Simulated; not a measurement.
## C: field-gradient calculation

- system: C (P6₃/mmc, 4 atoms in the cell)
- method: DFT, PBEsol, PAW with the program's default frozen-core files, scalar-relativistic, no spin polarisation

The structure derives from an entry of the Crystallography Open Database. It belongs to a series of runs on one base structure; here: zz strain of -1 %, PAW files.

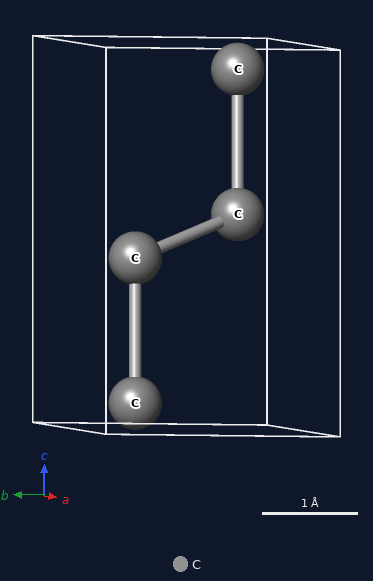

The input geometry (ball-and-stick view of the cell of the calculation, seen at an oblique angle).

### Input
```yaml
crystal:
  lattice:
    - [2.5220988435, 0.0, 0.0]
    - [-1.2610494217, 2.1842016693, 0.0]
    - [0.0, 0.0, 4.077414]
  atoms:
    - { symbol: C, position: [0.3333333333, 0.6666666667, 0.0625] }
    - { symbol: C, position: [0.6666666667, 0.3333333333, 0.5625] }
    - { symbol: C, position: [0.3333333333, 0.6666666667, 0.4375] }
    - { symbol: C, position: [0.6666666667, 0.3333333333, 0.9375] }
kpoints:
  mp_grid: { grid: [16, 16, 9] }
scf:
  occupations: { method: fermi_dirac, width: 0.05 }
hamiltonian:
  xc: pbesol
  pseudopotentials: { kind: paw }
output:
  forces: true
  stress: true
  eigenvalues: true
  efg: { contact_densities: true }
```

Run on 1 thread of Intel Xeon @ 2.90GHz (Ice Lake), 64 GiB of memory available, shared host.

Run as:
```bash
dft run input.yaml --threads 1 --pin off --max-ram 6144MiB --backend cpu --events-out ev --progress --plain --runs-dir out
```

### Output
```
Engine: dft, x86_64-unknown-linux-gnu
Pseudopotentials: kind: paw
Pseudopotential: C, paw, valence charge 4, recommended cutoff 420 eV (normal), C.paw
Functional definition: PBEsol
  exchange = pbesol_x
  correlation = pbesol_c
Crystal: 4 atoms, lattice volume = 22.462 Å³
Basis set: ecut = 420 eV, 439 PW (Γ), exchange–correlation on 36×36×60 points (8 copies of the dense FFT grid, shifted against one another)
Bands: 12, of which v1, the nominal top of the filled ones, is band 8 counted from 1 (7 counted from 0)
Symmetry: 24 space group operations
Space group: P63/mmc (ITA 194), of the structure as read, at distance tolerance 2.8e-5 Å
k-points: 150 of 2304
Non-local potential: C, projectors of the file, l = 0: 2, l = 1: 2, l = 2: 1
PAW form: soft (Blöchl's): semilocal exchange-correlation on the pseudo side does not see the compensation charge
PAW frozen core: C, regenerated for the run's functional, and the local potential with it (the file was generated under x = pbe(κ = 0.804, μ = 0.2195149727645171), c = pbe(β = 0.06672455060314922))
PAW one-centre angular grid: C, 110 points (default); XC on 64 Gauss nodes
Initial density: superposition of atomic densities (neutral atoms: chi_scale 0, normalization atom), corrected by the library's trained network
Initial wavefunctions: pseudopotential atomic-orbital guess
Functional: x = pbesol(κ = 0.804, μ = 0.12345679012345678), c = pbesol(β = 0.046)
SCF iter   1: F=—  HF=-986.526732 eV  |F-HF|=—  |Δ(HF+E_count)|=         —  Δρ=8.16e-3  dr2=1.07e-2  ethr=1.77e-3  ⟨swp⟩=5.7  Hψ=10579  notcnv=0
preconditioner: auto → none  [insulator: Δε(μ)=3.164 eV  Ē_g=16.963 eV  σ=0.050 eV  W_gap=1.00  n_scr=2 (ndim 8)  ℏωp=31.3 eV  f_vac=0.000  D(μ)=0.00/eV (n_scr^D=0)  ε∞_Penn≈4.4]
SCF iter   2: F=—  HF=-986.522848 eV  |F-HF|=—  |Δ(HF+E_count)|=   3.88e-3  Δρ=2.99e-3  dr2=1.30e-3  ethr=6.68e-5  ⟨swp⟩=1.8  Hψ=3611  notcnv=0
SCF iter   3: F=—  HF=-986.522410 eV  |F-HF|=—  |Δ(HF+E_count)|=   4.38e-4  Δρ=3.40e-4  dr2=6.99e-6  ethr=8.11e-6  ⟨swp⟩=2.7  Hψ=3163  notcnv=0
SCF iter   4: F=—  HF=-986.522406 eV  |F-HF|=—  |Δ(HF+E_count)|=   4.17e-6  Δρ=2.71e-5  dr2=1.19e-7  ethr=4.37e-8  ⟨swp⟩=1.4  Hψ=1957  notcnv=0
iter 5 did not close the SCF: its close was put off for the readings that it lacked (scf_convergence_deferred on its scf_iter line)
SCF iter   5: F=-986.522406 eV  HF=-986.522406 eV  |F-HF|=1.10e-9  |Δ(HF+E_count)|=   4.26e-8  Δρ=6.16e-6  dr2=3.88e-9  ethr=7.45e-10  ⟨swp⟩=2.7  Hψ=3136  notcnv=0
SCF iter   6: F=-986.522406 eV  HF=-986.522406 eV  |F-HF|=7.96e-12  |Δ(HF+E_count)|=  7.00e-10  Δρ=4.49e-7  dr2=1.29e-11  ethr=2.43e-11  ⟨swp⟩=1.1  Hψ=5452  notcnv=0
SCF 1 converged in 6 iterations: F = -986.522406 eV  dr2 = 1.29e-11
  greatest PAW one-centre occupation: 0.644 electrons in one spin orbital (limit 2), on the C atom at site 3 (counted from 0), in its partial waves of l = 0
SCF converged after 6 iterations
Free energy (F): -986.522406 eV
Harris-Foulkes:  -986.522406 eV  (|F-HF|=7.96e-12)
Internal energy: -986.522406 eV  (E = F + TS)
E sigma→0 (E₀):  -986.522406 eV
Fermi energy:    15.367306 eV
--- Per-component energies (eV) ---
  E_band       = 70.570993
  E_kinetic    = 369.452432
  E_local      = -244.160434  (includes V_loc(G=0)·N_el)
  E_nonlocal   = 107.129097
  E_hartree    = 53.433052
  E_xc         = -193.902682
  E_vxc        = -241.470794  (∫ρ·V_xc dr)
  E_paw        = -381.429582  (= ΣΔE_a)
  E_vpaw       = -27.245441  (= ΣTr[D̂ρ^β])
  E_aug_tail   = 0.000040  (compensation charges beyond the density's cutoff)
  E_ewald      = -697.128731
  E_core_change = 0.084402  (= ΣΔE_core)
  E_smearing   = -0.000000  (= −TS)
  E_closure    = -0.000000  (closes the sum)
  Σ components = -986.522406   (vs F -986.522406, Δ=0.00e0)
--- Forces (eV/Å), atoms counted from 1 ---
  atom   1  C      0.00000000    -0.00000000    -0.00306733
  atom   2  C      0.00000000     0.00000000    -0.00306733
  atom   3  C      0.00000000    -0.00000000     0.00306733
  atom   4  C      0.00000000     0.00000000     0.00306733
  max |Σ_I F_I| component: 5.55e-17 eV/Å
--- Stress (GPa, compression-positive) ---
      -11.717471      -0.000000       0.000000
       -0.000000     -11.717471       0.000000
        0.000000       0.000000      27.865401
  P = ⅓ Tr σ = 1.4768 GPa (14.768 kbar)
--- PAW observables at the nuclei: V_zz in 10²¹ V/m², potentials from the cell's mean, atoms counted from 1 ---
  atom   1  C  V_zz =    -0.093884   η = 0.0000   by run symmetry: allowed
            electrostatic potential = -419.224972 V   contact ρ = 859.202751 e/Å³
  atom   2  C  V_zz =    -0.093884   η = 0.0000   by run symmetry: allowed
            electrostatic potential = -419.224972 V   contact ρ = 859.202751 e/Å³
  atom   3  C  V_zz =    -0.093884   η = 0.0000   by run symmetry: allowed
            electrostatic potential = -419.224972 V   contact ρ = 859.202751 e/Å³
  atom   4  C  V_zz =    -0.093884   η = 0.0000   by run symmetry: allowed
            electrostatic potential = -419.224972 V   contact ρ = 859.202751 e/Å³
--- Band table (eV; the first three rows and the last of 150) ---
  k-point 0: bands = ["-8.2092", "-2.0978", "-0.1569", "10.3406", "10.3406", "13.2952", "13.7890", "13.7890", "18.3615", "18.3615", "19.8559", "21.2364"]
  k-point 1: bands = ["-8.1214", "-2.8572", "0.7477", "10.4124", "10.4124", "12.7979", "13.6125", "13.6125", "18.5472", "18.5472", "20.0295", "21.2324"]
  k-point 2: bands = ["-7.8583", "-4.0167", "2.3386", "10.6246", "10.6246", "11.5219", "13.1597", "13.1597", "19.0308", "19.0308", "20.3929", "21.2171"]
  k-point 149: bands = ["-0.5239", "-0.0715", "1.1288", "1.5698", "3.8854", "4.5966", "9.3867", "9.5758", "21.6846", "21.6869", "22.2951", "24.1268"]
```

### Key numbers

| quantity | value |
| --- | --- |
| outcome | converged |
| space group (tolerance 0.01 Å) | P6₃/mmc (194) |
| electrons treated | 16 |
| free energy | −986.5224 eV |
| Fermi energy | 15.367 eV |
| gap on the k-point mesh | 3.20 eV |
| pressure | 1.48 GPa |
| field gradient V_zz (10²¹ V/m²) | C −0.0939, C −0.0939, C −0.0939, C −0.0939 |
| largest force (length of the vector) | 0.003 eV/Å |
| wall time | 2.1 s |
| peak memory | 0.36 GiB |
